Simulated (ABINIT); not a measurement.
# Barium (Im-3m): electron-phonon coupling, part 3 of 5

Aim: phonons of metallic Barium (Im-3m) and how strongly they couple to the electrons.

ABINIT 10.8.3; DFT LDA, scalar-relativistic, plane waves, PseudoDojo norm-conserving pseudopotentials.

So far. Step 3 (Relaxing the cell and atoms): The volume changes by -13.9 % in this run and stands -13.9 % from the first cell. The relaxed cell has a = 4.769 Å (conventional setting).

The database entry behind the starting cell differs from later determinations by our own check (0.1 to 0.3 % short, probably kX units), so it need not match the best structure at ambient conditions.

### Step 7. Dispersion

anaddb transforms the dynamical matrices to force constants and back along the path; points of the mesh come back as solved, but for the sum rule and, in polar crystals, the LO-TO term at Γ; the rest is interpolation.

Contents of anaddb.abi:

```
ddb_filepath "all_DDB"
output_file "anaddb.abo"
outdata_prefix "anaddb"
ifcflag 1
ngqpt 4 4 4
nqshft 1
q1shft 0.0 0.0 0.0
asr 1
chneut 0
dipdip 0
dipquad 0
quadquad 0
enunit 0
eivec 0
nph1l 62
qph1l 
    0.0 0.0 0.0 1.0
    0.05 -0.05 0.05 1.0
    0.1 -0.1 0.1 1.0
    0.15 -0.15 0.15 1.0
    0.2 -0.2 0.2 1.0
    0.25 -0.25 0.25 1.0
    0.3 -0.3 0.3 1.0
    0.35 -0.35 0.35 1.0
    0.4 -0.4 0.4 1.0
    0.45 -0.45 0.45 1.0
    0.5 -0.5 0.5 1.0
    0.45 -0.45 0.5 1.0
    0.4 -0.4 0.5 1.0
    0.35 -0.35 0.5 1.0
    0.3 -0.3 0.5 1.0
    0.25 -0.25 0.5 1.0
    0.2 -0.2 0.5 1.0
    0.15 -0.15 0.5 1.0
    0.1 -0.1 0.5 1.0
    0.05 -0.05 0.5 1.0
    0.0 0.0 0.5 1.0
    0.0 0.0 0.45 1.0
    0.0 0.0 0.4 1.0
    0.0 0.0 0.35 1.0
    0.0 0.0 0.3 1.0
    0.0 0.0 0.25 1.0
    0.0 0.0 0.2 1.0
    0.0 0.0 0.15 1.0
    0.0 0.0 0.1 1.0
    0.0 0.0 0.05 1.0
    0.0 0.0 0.0 1.0
    0.025 0.025 0.025 1.0
    0.05 0.05 0.05 1.0
    0.075 0.075 0.075 1.0
    0.1 0.1 0.1 1.0
    0.125 0.125 0.125 1.0
    0.15 0.15 0.15 1.0
    0.175 0.175 0.175 1.0
    0.2 0.2 0.2 1.0
    0.225 0.225 0.225 1.0
    0.25 0.25 0.25 1.0
    0.275 0.175 0.275 1.0
    0.3 0.1 0.3 1.0
    0.325 0.025 0.325 1.0
    0.35 -0.05 0.35 1.0
    0.375 -0.125 0.375 1.0
    0.4 -0.2 0.4 1.0
    0.425 -0.275 0.425 1.0
    0.45 -0.35 0.45 1.0
    0.475 -0.425 0.475 1.0
    0.5 -0.5 0.5 1.0
    0.25 0.25 0.25 1.0
    0.225 0.225 0.275 1.0
    0.2 0.2 0.3 1.0
    0.175 0.175 0.325 1.0
    0.15 0.15 0.35 1.0
    0.125 0.125 0.375 1.0
    0.1 0.1 0.4 1.0
    0.075 0.075 0.425 1.0
    0.05 0.05 0.45 1.0
    0.025 0.025 0.475 1.0
    0.0 0.0 0.5 1.0
```

Contents of mrgddb.in:

```
all_DDB
merged
8
dfpt_gammao_DDB
dfpt_qo_DS1_DDB
dfpt_qo_DS2_DDB
dfpt_qo_DS3_DDB
dfpt_qo_DS4_DDB
dfpt_qo_DS5_DDB
dfpt_qo_DS6_DDB
dfpt_qo_DS7_DDB
```

Command:

```sh
> mrgddb < mrgddb.in > mrgddb.log
> OMP_NUM_THREADS=1 anaddb anaddb.abi > anaddb.log
```

Numbers of over 12 decimals in the logs are rounded to 6 here.

anaddb.abo, the main output file:

```text
[banners, grids, parts of the stress and lines that vanish by symmetry left out]
-outvars_anaddb: echo values of input variables ----------------------

 Flags :
[...]
Phonon wavevector (reduced coordinates) :  0.00000  0.00000  0.00000
 Phonon energies in Hartree :
[...]
Phonon frequencies in cm-1    :
-  0.000000E+00  0.000000E+00  0.000000E+00
[...]
Phonon wavevector (reduced coordinates) :  0.05000 -0.05000  0.05000
 Phonon energies in Hartree :
[...]
Phonon frequencies in cm-1    :
-  1.103309E+01  1.103309E+01  1.255435E+01
[...]
Phonon wavevector (reduced coordinates) :  0.10000 -0.10000  0.10000
 Phonon energies in Hartree :
[...]
Phonon frequencies in cm-1    :
-  2.222761E+01  2.222761E+01  2.441475E+01
[...]
Phonon wavevector (reduced coordinates) :  0.15000 -0.15000  0.15000
 Phonon energies in Hartree :
[...]
Phonon frequencies in cm-1    :
-  3.328407E+01  3.328407E+01  3.497427E+01
  Phonon wavevector (reduced coordinates) :  0.20000 -0.20000  0.20000
 Phonon energies in Hartree :
[...]
Phonon frequencies in cm-1    :
-  4.352029E+01  4.352029E+01  4.390708E+01
  Phonon wavevector (reduced coordinates) :  0.25000 -0.25000  0.25000
 Phonon energies in Hartree :
[...]
Phonon frequencies in cm-1    :
-  5.137423E+01  5.235898E+01  5.235898E+01
  Phonon wavevector (reduced coordinates) :  0.30000 -0.30000  0.30000
 Phonon energies in Hartree :
[...]
Phonon frequencies in cm-1    :
-  5.795407E+01  5.969565E+01  5.969565E+01
  Phonon wavevector (reduced coordinates) :  0.35000 -0.35000  0.35000
 Phonon energies in Hartree :
[...]
Phonon frequencies in cm-1    :
-  6.413271E+01  6.577381E+01  6.577381E+01
  Phonon wavevector (reduced coordinates) :  0.40000 -0.40000  0.40000
 Phonon energies in Hartree :
[...]
Phonon frequencies in cm-1    :
-  6.971141E+01  7.068508E+01  7.068508E+01
  Phonon wavevector (reduced coordinates) :  0.45000 -0.45000  0.45000
 Phonon energies in Hartree :
[...]
Phonon frequencies in cm-1    :
-  7.376922E+01  7.405119E+01  7.405119E+01
  Phonon wavevector (reduced coordinates) :  0.50000 -0.50000  0.50000
 Phonon energies in Hartree :
[...]
Phonon frequencies in cm-1    :
-  7.526964E+01  7.526964E+01  7.526964E+01
  Phonon wavevector (reduced coordinates) :  0.45000 -0.45000  0.50000
 Phonon energies in Hartree :
[...]
Phonon frequencies in cm-1    :
-  7.383442E+01  7.465471E+01  7.532898E+01
  Phonon wavevector (reduced coordinates) :  0.40000 -0.40000  0.50000
 Phonon energies in Hartree :
[...]
Phonon frequencies in cm-1    :
-  6.969096E+01  7.290255E+01  7.554921E+01
  Phonon wavevector (reduced coordinates) :  0.35000 -0.35000  0.50000
 Phonon energies in Hartree :
[...]
Phonon frequencies in cm-1    :
-  6.330793E+01  7.026151E+01  7.602816E+01
[...]
Phonon wavevector (reduced coordinates) :  0.17500  0.17500  0.32500
 Phonon energies in Hartree :
[...]
Phonon frequencies in cm-1    :
-  5.089422E+01  6.054942E+01  7.083181E+01
  Phonon wavevector (reduced coordinates) :  0.15000  0.15000  0.35000
 Phonon energies in Hartree :
[...]
Phonon frequencies in cm-1    :
-  4.649495E+01  5.946073E+01  7.354874E+01
  Phonon wavevector (reduced coordinates) :  0.12500  0.12500  0.37500
 Phonon energies in Hartree :
[...]
Phonon frequencies in cm-1    :
-  4.176996E+01  5.809659E+01  7.610718E+01
  Phonon wavevector (reduced coordinates) :  0.10000  0.10000  0.40000
 Phonon energies in Hartree :
[...]
Phonon frequencies in cm-1    :
-  3.685950E+01  5.655543E+01  7.842497E+01
  Phonon wavevector (reduced coordinates) :  0.07500  0.07500  0.42500
 Phonon energies in Hartree :
[...]
Phonon frequencies in cm-1    :
-  3.203025E+01  5.500095E+01  8.039472E+01
  Phonon wavevector (reduced coordinates) :  0.05000  0.05000  0.45000
 Phonon energies in Hartree :
[...]
Phonon frequencies in cm-1    :
-  2.772932E+01  5.364722E+01  8.190353E+01
  Phonon wavevector (reduced coordinates) :  0.02500  0.02500  0.47500
 Phonon energies in Hartree :
[...]
Phonon frequencies in cm-1    :
-  2.462363E+01  5.271793E+01  8.285329E+01
  Phonon wavevector (reduced coordinates) :  0.00000  0.00000  0.50000
 Phonon energies in Hartree :
[...]
Phonon frequencies in cm-1    :
-  2.346622E+01  5.238627E+01  8.317767E+01
-
```

Wall time 0.88 s (1 thread of Intel Xeon Platinum 8559C (Emerald Rapids), shared host).

Read from the output:

| Item | Value |
| --- | --- |
| lowest frequency on the path | 0 cm⁻¹ |

Anaddb. Phonon branches along the path, in cm⁻¹:

```
    point  branch 1  branch 2  branch 3
        Γ         0         0         0
        H        75        75        75
        N        24        52        83
        Γ         0         0         0
        P        62        62        62
        H        75        75        75
jump to P        62        62        62
        N        24        52        83
```

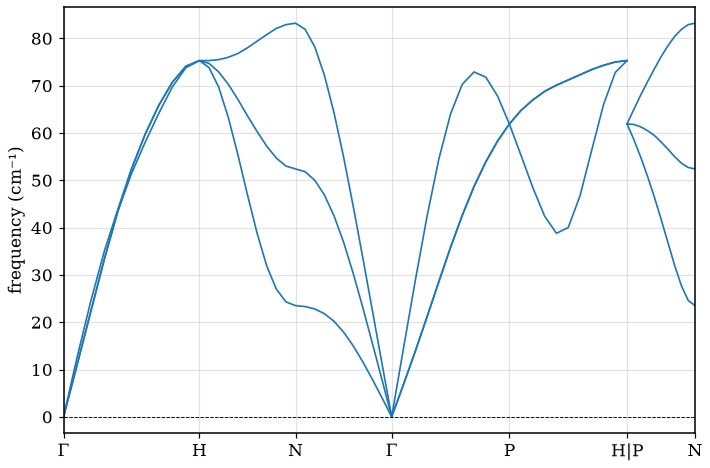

Phonon branches along the path.

All branches are real along the path.

### Step 8. Sums over the zone

Sums over the zone need many more wavevectors than were solved, so the interpolation is sampled on a dense mesh.

Contents of anaddb.abi:

```
ddb_filepath "all_DDB"
output_file "anaddb.abo"
outdata_prefix "anaddb"
ifcflag 1
ngqpt 4 4 4
nqshft 1
q1shft 0.0 0.0 0.0
asr 1
chneut 0
dipdip 0
dipquad 0
quadquad 0
prtdos 2
ng2qpt 13 13 13
dosdeltae 4.5563e-06
ntemper 11
temperinc 100.0
tempermin 0.0
```

Command:

```sh
> OMP_NUM_THREADS=1 anaddb anaddb.abi > anaddb.log
```

anaddb.abo, the main output file:

```text
[banners, grids, parts of the stress and lines that vanish by symmetry left out]
-outvars_anaddb: echo values of input variables ----------------------

 Flags :
     ifcflag         1
 Miscellaneous information :
         asr         1
      chneut         0
 Interatomic Force Constants Inputs :
      dipdip         0
     dipquad         0
    quadquad         0
      ifcana         0
      ifcout         0
 Description of grid 1 :
        brav         1
       ngqpt         4         4         4
      nqshft         1
      q1shft
                     0.00000000E+00  0.00000000E+00  0.00000000E+00
 Phonon DOS information :
   dosdeltae  4.55630000E-06
    dossmear  4.55633525E-06
 Description of grid 2 (Fourier interp. or BZ sampling):
      ng2qpt        13        13        13
      ngrids         4
      q2shft         0.00000000E+00  0.00000000E+00  0.00000000E+00

================================================================================

 read the DDB information and perform some checks

  ==== Info on the Cryst% object ====
 Real(R)+Recip(G) space primitive vectors, cartesian coordinates (Bohr,Bohr^-1):
 R(1)= -4.5062611  4.5062611  4.5062611  G(1)=  0.0000000  0.1109567  0.1109567
 R(2)=  4.5062611 -4.5062611  4.5062611  G(2)=  0.1109567  0.0000000  0.1109567
 R(3)=  4.5062611  4.5062611 -4.5062611  G(3)=  0.1109567  0.1109567  0.0000000
 Unit cell volume ucvol=  3.6602358E+02 bohr^3
 Angles (23,13,12)=  1.09471221E+02  1.09471221E+02  1.09471221E+02 degrees
 Time-reversal symmetry is present
 Reduced atomic positions [iatom, xred, symbol]:
    1)    0.0000000  0.0000000  0.0000000  Ba

 DDB file with 8 blocks has been read.

================================================================================

 Calculation of the interatomic forces

       Homogeneous q point set in the B.Z.
 Grid q points  :       64
  1)   0.00000000E+00  0.00000000E+00  0.00000000E+00
  2)   2.50000000E-01  0.00000000E+00  0.00000000E+00
  3)   5.00000000E-01  0.00000000E+00  0.00000000E+00
  4)  -2.50000000E-01  0.00000000E+00  0.00000000E+00
  5)   0.00000000E+00  2.50000000E-01  0.00000000E+00
  6)   2.50000000E-01  2.50000000E-01  0.00000000E+00
  7)   5.00000000E-01  2.50000000E-01  0.00000000E+00
  8)  -2.50000000E-01  2.50000000E-01  0.00000000E+00
  9)   0.00000000E+00  5.00000000E-01  0.00000000E+00
 10)   2.50000000E-01  5.00000000E-01  0.00000000E+00
 11)   5.00000000E-01  5.00000000E-01  0.00000000E+00
 12)  -2.50000000E-01  5.00000000E-01  0.00000000E+00
 13)   0.00000000E+00 -2.50000000E-01  0.00000000E+00
 14)   2.50000000E-01 -2.50000000E-01  0.00000000E+00
[...]
58)   2.50000000E-01  5.00000000E-01 -2.50000000E-01
 59)   5.00000000E-01  5.00000000E-01 -2.50000000E-01
 60)  -2.50000000E-01  5.00000000E-01 -2.50000000E-01
 61)   0.00000000E+00 -2.50000000E-01 -2.50000000E-01
 62)   2.50000000E-01 -2.50000000E-01 -2.50000000E-01
 63)   5.00000000E-01 -2.50000000E-01 -2.50000000E-01
 64)  -2.50000000E-01 -2.50000000E-01 -2.50000000E-01

 The interatomic forces have been obtained

================================================================================

 Calculation of phonon density of states

 Average speed of sound partial sums:     0.6978440136E-03 (at units)
-                                   =           1.5267 [km/s]

 Debye frequency from partial sums:     0.3802527190E-03 (Ha)
-                                 =     0.2501942701E+01 (THz)
-Debye temperature from partial sums:     0.1200743118E+03 (K)

 Average speed of sound:     0.5950602699E-03 (at units)
-                      =           1.3018 [km/s]

 Debye frequency from DOS:     0.3242462229E-03 (Ha)
-                        =     0.2133437659E+01 (THz)
-Debye temperature from DOS:     0.1023888591E+03 (K)

-
```

Run time: 0.87 s. Hardware: 1 thread.

Read from the output:

```
share of modes beyond 3i cm⁻¹ on the dense interpolated mesh : 0
zero-point energy per atom                                   : 9.8 meV
heat capacity at 300 K                                       : 24.80 J/(mol atoms K)
vibrational entropy at 300 K                                 : 61.01 J/(mol atoms K)
```

The phonon density of states has structure finer than the step of the table below, so its rows give means over 10 cm⁻¹, whole bins alone (the curve runs from -30 to 113 cm⁻¹). Peaks (cm⁻¹: height): 38.0: 0.0553, 53.0: 0.0619, 75.0: 0.125.

Tetrahedra. The phonon density of states by wavenumber; means over each step:

```
wavenumber (cm⁻¹)  phonon density of states (1/cm⁻¹/cell)
              -10                                       0
                0                                  7.2e-5
               10                                 0.00218
               20                                  0.0148
               30                                  0.0433
               40                                  0.0466
               50                                  0.0481
               60                                  0.0537
               70                                  0.0588
               80                                  0.0319
               90                                       0
```

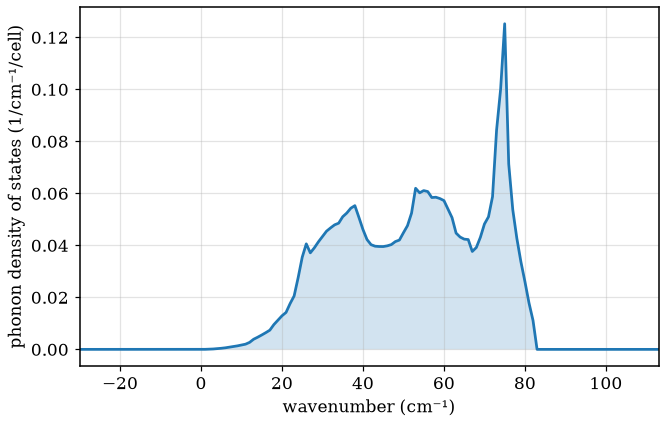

Phonon density of states against wavenumber.

Harmonic thermodynamic functions per atom, summed over the density of states scaled to three modes an atom; melting is ignored. Thermodynamic functions:

```
T (K)  F_vib (meV/atom)  S (J/mol-atom/K)  C_V (J/mol-atom/K)
    0               9.8                 0                   0
   50              5.85             18.69               20.42
  100             -8.22             34.18               23.67
  200             -53.3             50.99               24.61
  300            -111.7             61.01                24.8
  400            -178.8             68.15               24.86
  500            -252.4              73.7               24.89
  600            -331.2             78.25               24.91
  700            -414.4             82.08               24.92
  800            -501.2             85.41               24.92
  900            -591.3             88.35               24.93
 1000            -684.2             90.97               24.93
```

At 300 K the heat capacity has reached 99 % of the Dulong-Petit value.

### Step 9. Levels on a dense mesh

The coupling is a sum over pairs of states at the Fermi level and needs a much denser mesh than the density does.

Contents of nscf.abi:

```
# bands on a dense mesh
iscf -2
getden_filepath "gso_DEN"
tolwfr 1.0d-16
nbdbuf 2
prtwf 1

# basis, mesh and filling
ecut 21.5
ngkpt 16 16 16
nshiftk 1
shiftk 0.0 0.0 0.0
istwfk *1
occopt 7
tsmear 0.01
nband 11
nstep 100
diemac 1000000.0
prtebands 0
prtgsr 0

# cell and atoms
acell 3*1.0 Angstrom
rprim 
    -2.384610702 2.384610702 2.384610702
    2.384610702 -2.384610702 2.384610702
    2.384610702 2.384610702 -2.384610702
ntypat 1
znucl 56
natom 1
typat 1
xred 
    0.0 0.0 0.0
pp_dirpath "./pseudo"
pseudos "Ba.upf"
```

Command:

```sh
> OMP_NUM_THREADS=1 mpirun -n 4 abinit nscf.abi > nscf.log
```

nscf.abo, the main output file:

```text
[banners, grids, parts of the stress and lines that vanish by symmetry left out]
- input  file    -> nscf.abi
- output file    -> nscf.abo
- root for input  files -> nscfi
[...]
Symmetries : space group Im -3 m (#229); Bravais cI (body-center cubic)
[...]
mpw =        1764          nfft =       46656          nkpt =         145
[...]
== DATASET  1 ==================================================================
[...]
cutoff_energies: {ecut:  21.5, pawecutdg:  -1.0, }
[...]
-outvars: echo values of variables after computation
            acell      1.8897261259E+00  1.8897261259E+00  1.8897261259E+00 Bohr
================================================================================
```

Wall time 18 s (4 MPI ranks).

(Continued in part 4 of 5.)

[Host names and launcher messages were left out of these logs when they were recorded.]

[Logs are printed without paths, hosts, clocks, repeated set-up lines and the standing remarks that a program may print on its own settings, such as how far it seeks lower states.]

[Hosts, paths, dates, database ids (printed as entryN), source tags and the programs' standing remarks are cut or masked in the printed files.]
